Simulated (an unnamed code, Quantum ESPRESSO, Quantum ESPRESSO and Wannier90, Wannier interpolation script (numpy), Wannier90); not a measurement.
## CoS2: intrinsic spin Hall effect

How well does CoS2 turn a charge current into a spin current?

Program: Quantum ESPRESSO and Wannier90. Level of theory: PBE, plane waves, spinors with spin–orbit coupling; Wannier interpolation. Results are calculated unless marked as measured.

### 1. The structure

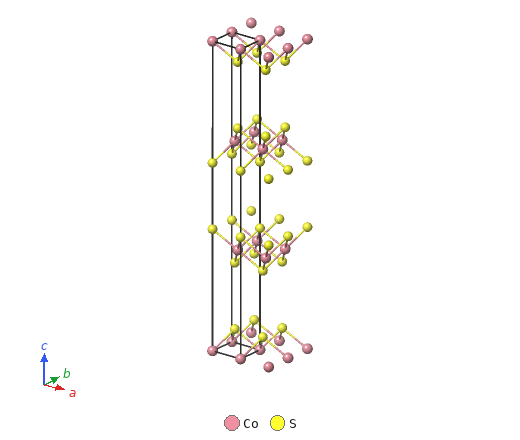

The starting structure, seen slightly off an axis (cobalt pink, sulfur yellow). 2×2×1 cells are drawn. This picture shows the conventional cell, with its axes. Bonds to atoms that aren't drawn are left out. Some periodic images of atoms are drawn too.

The cell is taken from the Materials Project. The cell comes from a database of computed structures and need not be a phase that has been made.

### 2. Self-consistent run

Without spin–orbit coupling the anomalous Hall conductivity of a collinear magnet vanishes, so the run uses two-component states. It also sets the energy scale for the windows of the Wannier step. With the coupling on, the direction of the moments lowers the symmetry and decides which components may be finite.

Starting order: parallel moments, majority spin along (0.00, 0.00, 1.00).

Contents of scf.in:

```
&control
  calculation = 'scf', prefix = 'w', outdir = './tmp', pseudo_dir = './pseudo'
/
&system
  ibrav = 0, nat = 3, ntyp = 2
  ecutwfc = 82
  occupations = 'smearing', smearing = 'gauss', degauss = 0.009996
  nbnd = 39
  noncolin = .true., lspinorb = .true.
  starting_magnetization(1) = 0.265, angle1(1) = 0.0000, angle2(1) = 0.0000
/
&electrons
  conv_thr = 1e-09, mixing_beta = 0.4, mixing_mode = 'plain', electron_maxstep = 100
/
CELL_PARAMETERS angstrom
 1.60486305 0.92656812 7.10012560
 -1.60486305 0.92656812 7.10012560
 0.00000000 -1.85313623 7.10012560
ATOMIC_SPECIES
 Co 1.0 Co.upf
 S 1.0 S.upf
ATOMIC_POSITIONS crystal
 Co 0.00000000 0.00000000 0.00000000
 S 0.60707300 0.60707300 0.60707300
 S 0.39292700 0.39292700 0.39292700
K_POINTS automatic
 6 6 6 0 0 0
```

Run with:

```
OMP_NUM_THREADS=1 mpirun -n 4 pw.x -nk 4 -in scf.in > scf.out
```

The log of the run:

```text
[excerpt: banner, timings and solver notes left out]
Program PWSCF v.7.5 starts
     bravais-lattice index     =            0
     lattice parameter (alat)  =      13.8668  a.u.
     unit-cell volume          =     427.4932 (a.u.)^3
     number of atoms/cell      =            3
     number of atomic types    =            2
     number of electrons       =        29.00
     number of Kohn-Sham states=           39
     kinetic-energy cutoff     =      82.0000  Ry
     charge density cutoff     =     328.0000  Ry
     scf convergence threshold =      1.0E-09
     mixing beta               =       0.4000
     number of iterations used =            8  plain     mixing
     Exchange-correlation= PBE
                           (   1   4   3   4   0   0   0)
     Noncollinear calculation with spin-orbit
     celldm(1)=  13.866766  celldm(2)=   0.000000  celldm(3)=   0.000000
     celldm(4)=   0.000000  celldm(5)=   0.000000  celldm(6)=   0.000000
     crystal axes: (cart. coord. in units of alat)
               a(1) = (   0.218706   0.126270   0.967586 )
               a(2) = (  -0.218706   0.126270   0.967586 )
               a(3) = (   0.000000  -0.252541   0.967586 )
     reciprocal axes: (cart. coord. in units 2 pi/alat)
               b(1) = (  2.286169  1.319920  0.344500 )
               b(2) = ( -2.286169  1.319920  0.344500 )
               b(3) = (  0.000000 -2.639841  0.344500 )
     PseudoPot. # 1 for Co read from file:
     ./pseudo/Co.upf
     Pseudo is Norm-conserving + core correction, Zval = 17.0
     Generated using ONCVPSP code by D. R. Hamann
     PseudoPot. # 2 for S  read from file:
     ./pseudo/S.upf
     Pseudo is Norm-conserving + core correction, Zval =  6.0
     Generated using ONCVPSP code by D. R. Hamann
     atomic species   valence    mass     pseudopotential
     Co               17.00     1.00000     Co( 1.00)
     S                 6.00     1.00000     S ( 1.00)
     12 Sym. Ops., with inversion, found
   Cartesian axes
     site n.     atom                  positions (alat units)
         1        Co     tau(   1) = (   0.0000000   0.0000000   0.0000000  )
         2        S      tau(   2) = (   0.0000000   0.0000000   1.7621866  )
         3        S      tau(   3) = (   0.0000000   0.0000000   1.1405724  )
     number of k points=    32  Gaussian smearing, width (Ry)=  0.0100
                       cart. coord. in units 2pi/alat
        k(    1) = (   0.0000000   0.0000000   0.0000000), wk =   0.0046296
[... cut ...]
     4.3977   4.3977   5.2900   5.2900   5.3906   5.3906   7.2511   7.2512
     7.8750   7.8750  11.5797  11.5797  12.8582  12.8582  13.6161
          k = 1.9051 1.0999-0.2297 (  5367 PWs)   bands (ev):
   -89.3335 -89.3334 -53.8555 -53.8555 -52.0312 -52.0312 -51.9903 -51.9902
    -8.7727  -8.7727  -7.0751  -7.0751   0.8149   0.8149   1.3832   1.3832
     2.0749   2.0750   3.2388   3.2388   3.8413   3.8413   4.5810   4.5811
     4.7240   4.7240   5.7145   5.7145   5.9524   5.9524   7.1179   7.1179
     8.0009   8.0009  12.2798  12.2798  13.3875  13.3875  15.1239
          k = 1.9051 0.6600-0.1722 (  5368 PWs)   bands (ev):
   -89.3331 -89.3330 -53.8574 -53.8574 -52.0321 -52.0321 -51.9940 -51.9940
    -8.0622  -8.0622  -6.7588  -6.7587   0.8198   0.8198   1.3407   1.3407
     1.8119   1.8120   2.3253   2.3253   2.8734   2.8734   4.5014   4.5014
     4.5971   4.5972   5.4396   5.4396   5.5992   5.5992   7.0254   7.0255
     7.3752   7.3752  12.3509  12.3509  13.8692  13.8692  15.0933
          k = 0.0000 0.0000-0.5167 (  5336 PWs)   bands (ev):
   -89.3337 -89.3336 -53.8540 -53.8540 -52.0305 -52.0304 -51.9876 -51.9875
    -9.1642  -9.1642  -7.2793  -7.2793   0.4487   0.4487   1.9708   1.9708
     1.9882   1.9882   4.1402   4.1403   4.1528   4.1529   4.1764   4.1764
     5.0609   5.0610   5.9842   5.9842   6.0706   6.0706   8.2787   8.2787
     8.2896   8.2896  11.8616  11.8617  13.0203  13.0203  14.6424
     the Fermi energy is     5.5790 ev
!    total energy              =    -350.22867570 Ry
     estimated scf accuracy    <          3.0E-10 Ry
     smearing contrib. (-TS)   =      -0.00183541 Ry
     internal energy E=F+TS    =    -350.22684029 Ry
     The total energy is F=E-TS. E is the sum of the following terms:
     one-electron contribution =    -397.48522044 Ry
     hartree contribution      =     208.40886916 Ry
     xc contribution           =     -68.67619400 Ry
     ewald contribution        =     -92.47429500 Ry
     total magnetization       =     0.00     0.00     0.00 Bohr mag/cell
     absolute magnetization    =     0.00 Bohr mag/cell
     convergence has been achieved in  24 iterations
     XML data file, charge density, pseudopotentials, collected wavefunctions
     Called by init_run:
     Called by electrons:
     Called by c_bands:
     Called by *egterg:
     Called by h_psi:
                                        0.00s GPU  (     767 calls)
     General routines
     Parallel routines
=------------------------------------------------------------------------------=
   JOB DONE.
=------------------------------------------------------------------------------=
=------------------------------------------------------------------------------=
   JOB DONE.
=------------------------------------------------------------------------------=
```

Elapsed: 9.1 min, on 4 MPI ranks of Arm Neoverse V1, shared host.

Numbers from this step:

| Item | Value |
| --- | --- |
| Fermi energy | 5.579 eV |
| magnetization | 0, 0, 0 μB |
| absolute magnetization | 0 μB |

The spin moment in the sphere vanishes on all atoms.

The moments are lost.

### 3. Reference path

A path that lies mostly off the mesh serves as the test of the interpolation.

Contents of bands.in:

```
&control
  calculation = 'bands', prefix = 'w', outdir = './tmp', pseudo_dir = './pseudo', verbosity = 'low'
/
&system
  ibrav = 0, nat = 3, ntyp = 2
  ecutwfc = 82
  occupations = 'smearing', smearing = 'gauss', degauss = 0.009996
  nbnd = 39
  noncolin = .true., lspinorb = .true.
  starting_magnetization(1) = 0.265, angle1(1) = 0.0000, angle2(1) = 0.0000
/
&electrons
  conv_thr = 1e-09, mixing_beta = 0.4, mixing_mode = 'plain', electron_maxstep = 100, diago_full_acc = .true.
/
CELL_PARAMETERS angstrom
 1.60486305 0.92656812 7.10012560
 -1.60486305 0.92656812 7.10012560
 0.00000000 -1.85313623 7.10012560
ATOMIC_SPECIES
 Co 1.0 Co.upf
 S 1.0 S.upf
ATOMIC_POSITIONS crystal
 Co 0.00000000 0.00000000 0.00000000
 S 0.60707300 0.60707300 0.60707300
 S 0.39292700 0.39292700 0.39292700
K_POINTS crystal_b
6
 0.00000000 0.00000000 0.00000000 10
 0.50000000 0.50000000 0.50000000 10
 0.82197979 0.17802021 0.50000000 10
 0.50000000 -0.17802021 0.17802021 10
 0.50000000 0.00000000 -0.00000000 10
 0.00000000 0.00000000 0.00000000 10
```

Run with:

```
OMP_NUM_THREADS=1 mpirun -n 4 pw.x -nk 4 -in bands.in > bands.out
```

The log of the run:

```text
[excerpt: banner, timings and solver notes left out]
[banner, memory and clock lines left out]
     bravais-lattice index     =            0
     lattice parameter (alat)  =      13.8668  a.u.
     unit-cell volume          =     427.4932 (a.u.)^3
     number of atoms/cell      =            3
     number of atomic types    =            2
     number of electrons       =        29.00
     number of Kohn-Sham states=           39
     kinetic-energy cutoff     =      82.0000  Ry
     charge density cutoff     =     328.0000  Ry
     Exchange-correlation= PBE
[...]
8.2536   8.2536  11.4062  11.4062  12.7223  12.7223  14.8138
          k = 0.0000 0.0000 0.0000 (  5355 PWs)   bands (ev):
   -89.3333 -89.3333 -53.8538 -53.8538 -52.0302 -52.0302 -51.9873 -51.9872
    -9.1736  -9.1736  -7.2560  -7.2559   0.2871   0.2871   1.9715   1.9715
     1.9889   1.9889   4.1395   4.1395   4.1531   4.1531   4.6840   4.6840
     4.9119   4.9120   5.9791   5.9791   6.0644   6.0644   8.2872   8.2872
     8.2981   8.2981  11.3414  11.3414  12.5288  12.5288  14.8821
     XML data file, pseudopotentials, collected wavefunctions
                                        0.00s GPU  (    1226 calls)
                                        0.00s GPU  (    1226 calls)
```

Elapsed: 6.2 min, on 4 MPI ranks.

### 4. Non-self-consistent run

This interface needs every point of a uniform mesh, without symmetry, and many empty states for the outer window.

Contents of nscf.in:

```
&control
  calculation = 'nscf', prefix = 'w', outdir = './tmp', pseudo_dir = './pseudo', verbosity = 'low'
/
&system
  ibrav = 0, nat = 3, ntyp = 2
  ecutwfc = 82
  occupations = 'smearing', smearing = 'gauss', degauss = 0.009996
  nbnd = 52
  noncolin = .true., lspinorb = .true.
  starting_magnetization(1) = 0.265, angle1(1) = 0.0000, angle2(1) = 0.0000
  nosym = .true., noinv = .true.
/
&electrons
  conv_thr = 1e-09, mixing_beta = 0.4, mixing_mode = 'plain', electron_maxstep = 100, diago_full_acc = .true.
/
CELL_PARAMETERS angstrom
 1.60486305 0.92656812 7.10012560
 -1.60486305 0.92656812 7.10012560
 0.00000000 -1.85313623 7.10012560
ATOMIC_SPECIES
 Co 1.0 Co.upf
 S 1.0 S.upf
ATOMIC_POSITIONS crystal
 Co 0.00000000 0.00000000 0.00000000
 S 0.60707300 0.60707300 0.60707300
 S 0.39292700 0.39292700 0.39292700
K_POINTS crystal
125
 0.0000000000 0.0000000000 0.0000000000 0.00800000
 0.0000000000 0.0000000000 0.2000000000 0.00800000
 0.0000000000 0.0000000000 0.4000000000 0.00800000
 ... (the rest of the uniform mesh)
```

Run with:

```
OMP_NUM_THREADS=1 mpirun -n 4 pw.x -nk 4 -in nscf.in > nscf.out
```

The log of the run:

```text
[excerpt: banner, timings and solver notes left out]
[banner, memory and clock lines left out]
     bravais-lattice index     =            0
     lattice parameter (alat)  =      13.8668  a.u.
     unit-cell volume          =     427.4932 (a.u.)^3
     number of atoms/cell      =            3
     number of atomic types    =            2
     number of electrons       =        29.00
     number of Kohn-Sham states=           52
     kinetic-energy cutoff     =      82.0000  Ry
     charge density cutoff     =     328.0000  Ry
[...]
new r_m :   0.1263 (alat units)  1.7509 (a.u.) for type    2
     The potential is recalculated from file :
     ./tmp/w.save/charge-density
     Starting wfcs are   36 randomized atomic wfcs +   16 random wfcs
     Band Structure Calculation
     End of band structure calculation
     Number of k-points >= 100: set verbosity='high' to print the bands.
     the Fermi energy is     5.6313 ev
     (compare with:     5.5790 eV, computed in scf)
     XML data file, pseudopotentials, collected wavefunctions
                                        0.00s GPU  (    1813 calls)
                                        0.00s GPU  (    1813 calls)
```

Wall time 20 min (4 MPI ranks); 80 min of CPU time.

### 5. Overlaps, projections and spin matrices

Overlaps between neighbouring points give spreads and the position operator; the spin matrices serve the spin current.

Contents of pw2wan.in:

```
&inputpp
  outdir = './tmp', prefix = 'w', seedname = 'w'
  write_mmn = .true., write_amn = .true., write_spn = .true., spn_formatted = .true.
/
```

Run with:

```
OMP_NUM_THREADS=1 mpirun -n 4 pw2wannier90.x -in pw2wan.in > pw2wannier90.out
```

The log of the run:

```text
[excerpt: banner, timings and solver notes left out]
[banner, memory and clock lines left out]
     Reading nscf_save data
     ./tmp/w.save/
     IMPORTANT: XC functional enforced from input :
     Exchange-correlation= PBE
                           (   1   4   3   4   0   0   0)
     Any further DFT definition will be discarded
     Please, verify this is what you really want
     Reading collected, re-writing distributed wavefunctions
      Spin CASE ( non-collinear )
  Wannier mode is: standalone
  -----------------
  *** Reading nnkp
  -----------------
[...]
0.000000    0.000000    0.000000  2  1  1    1.000000
[... cut ...]
  *** Compute  A projections
  Number of local k points =      125
  AMN calculated
  ---------------
  *** Compute  M
  ---------------
  Number of local k points =      125
  MMN calculated
  ------------------
  *** Compute  Spin
  ------------------
  Number of local k points =      125
  SPIN calculated
  *** Orbital terms are not computed
  *** SHC terms are not computed
  ----------------
  *** Write bands
  ----------------
  *** Plot info is not printed
  *** Parity info is not printed
  ------------
  *** Stop pp
  ------------
     Internal routines:
     Internal routines:
```

The job ended after 2 min (4 MPI ranks).

### 6. Wannier90

The subspace is chosen for smoothness across the zone with the frozen states kept; with no localisation steps the functions are the projections of the trial orbitals on that subspace.

Contents of w.win:

```
num_wann = 28
num_bands = 44
exclude_bands = 1-8
dis_win_max = 17.97
dis_froz_max = 8.58
dis_num_iter = 100
dis_conv_tol = 1e-7
dis_mix_ratio = 0.8
num_iter = 0
conv_tol = 1e-6
conv_window = 4
num_print_cycles = 50
guiding_centres = true
spinors = true
spn_formatted = true
write_u_matrices = true
begin projections
f=0.000000,0.000000,0.000000:s;d
f=0.607073,0.607073,0.607073:s;p
f=0.392927,0.392927,0.392927:s;p
end projections
begin unit_cell_cart
ang
 1.60486305 0.92656812 7.10012560
 -1.60486305 0.92656812 7.10012560
 0.00000000 -1.85313623 7.10012560
end unit_cell_cart
begin atoms_frac
Co 0.00000000 0.00000000 0.00000000
S 0.60707300 0.60707300 0.60707300
S 0.39292700 0.39292700 0.39292700
end atoms_frac
mp_grid = 5 5 5
begin kpoints
 0.0000000000 0.0000000000 0.0000000000
 0.0000000000 0.0000000000 0.2000000000
 0.0000000000 0.0000000000 0.4000000000
 ... (the rest of the uniform mesh)
end kpoints
```

Run with:

```
OMP_NUM_THREADS=1 mpirun -n 4 wannier90.x w > wannier90.out
```

The log of the run:

```text
[excerpt: banners, tables of k-points and intermediate centres left out]
                                    SYSTEM
                                    ------
                              Lattice Vectors (Ang)
                    a_1     1.604863   0.926568   7.100126
                    a_2    -1.604863   0.926568   7.100126
                    a_3     0.000000  -1.853136   7.100126
                   Unit Cell Volume:      63.34796  (Ang^3)
                        Reciprocal-Space Vectors (Ang^-1)
                    b_1     1.957546   1.130189   0.294980
                    b_2    -1.957546   1.130189   0.294980
                    b_3     0.000000  -2.260379   0.294980
 *----------------------------------------------------------------------------*
 |   Site       Fractional Coordinate          Cartesian Coordinate (Ang)     |
 +----------------------------------------------------------------------------+
 | co   1   0.00000   0.00000   0.00000   |    0.00000   0.00000   0.00000    |
 | s    1   0.60707   0.60707   0.60707   |   -0.00000   0.00000  12.93088    |
 | s    2   0.39293   0.39293   0.39293   |    0.00000   0.00000   8.36949    |
 *----------------------------------------------------------------------------*
                                ------------
[... cut ...]
  WF centre and spread   10  (  0.000000, -0.000000, -0.000000 )     0.58642382
  WF centre and spread   11  (  0.000000, -0.000000, -0.000000 )     0.58642174
  WF centre and spread   12  ( -0.000000,  0.000000,  0.000000 )     0.58642382
  WF centre and spread   13  (  0.000001,  0.000001, 12.977586 )     1.25344530
  WF centre and spread   14  ( -0.000000, -0.000000, 12.977586 )     1.25344471
  WF centre and spread   15  (  0.000001,  0.000002, 12.977589 )     1.77304127
  WF centre and spread   16  ( -0.000000, -0.000001, 12.977589 )     1.77304000
  WF centre and spread   17  (  0.000001,  0.028275, 12.971481 )     1.65750007
  WF centre and spread   18  ( -0.000000,  0.028276, 12.971481 )     1.65749973
  WF centre and spread   19  ( -0.000000, -0.029077, 12.971482 )     1.65751564
  WF centre and spread   20  (  0.000000, -0.029079, 12.971482 )     1.65751452
  WF centre and spread   21  (  0.000001,  0.000001,  8.322791 )     1.25344485
  WF centre and spread   22  ( -0.000000, -0.000000,  8.322791 )     1.25344522
  WF centre and spread   23  (  0.000001,  0.000002,  8.322788 )     1.77304123
  WF centre and spread   24  ( -0.000000, -0.000001,  8.322788 )     1.77304007
  WF centre and spread   25  (  0.000001, -0.028276,  8.328896 )     1.65750058
  WF centre and spread   26  ( -0.000000, -0.028275,  8.328896 )     1.65749965
  WF centre and spread   27  ( -0.000000,  0.029080,  8.328894 )     1.65751491
  WF centre and spread   28  (  0.000000,  0.029078,  8.328894 )     1.65751475
  Sum of centres and spreads (  0.000025,  0.000049,170.403014 )    39.60242086
         Spreads (Ang^2)       Omega I      =    28.066065651
        ================       Omega D      =     0.030891150
                               Omega OD     =    11.505464057
    Final Spread (Ang^2)       Omega Total  =    39.602420857
 Writing checkpoint file w.chk... done
 *---------------------------------------------------------------------------*
 |                               PLOTTING                                    |
 *---------------------------------------------------------------------------*
 *===========================================================================*
 *===========================================================================*
 All done: wannier90 exiting
```

Wannier90's subspace iteration was stopped at its cap, which is common practice; the check of the interpolation is the first test of the model.

This step gave:

| Property | Result |
| --- | --- |
| gauge-invariant spread | 28.07 Å² |
| diagonal spread | 0.03089 Å² |
| off-diagonal spread | 11.51 Å² |
| total spread | 39.60 Å² |

(Part 1 of 2 ends here.)

[Logs and program files are shortened in this print: banners, set-up blocks, solver, clock and traceback lines can be left out without a mark of their own.]

[Logs are printed without paths, hosts, clocks, repeated set-up lines and the standing remarks that a program may print on its own settings, such as how far it seeks lower states.]

[Hosts, paths, dates, database ids (printed as entryN), source tags and the programs' standing remarks are cut or masked in the printed files.]

[Where a cell is said to come from a database of computed structures, the database is the Materials Project.]

[Lattice constants of own cells that a recipe calls measured were typed without a cited source.]
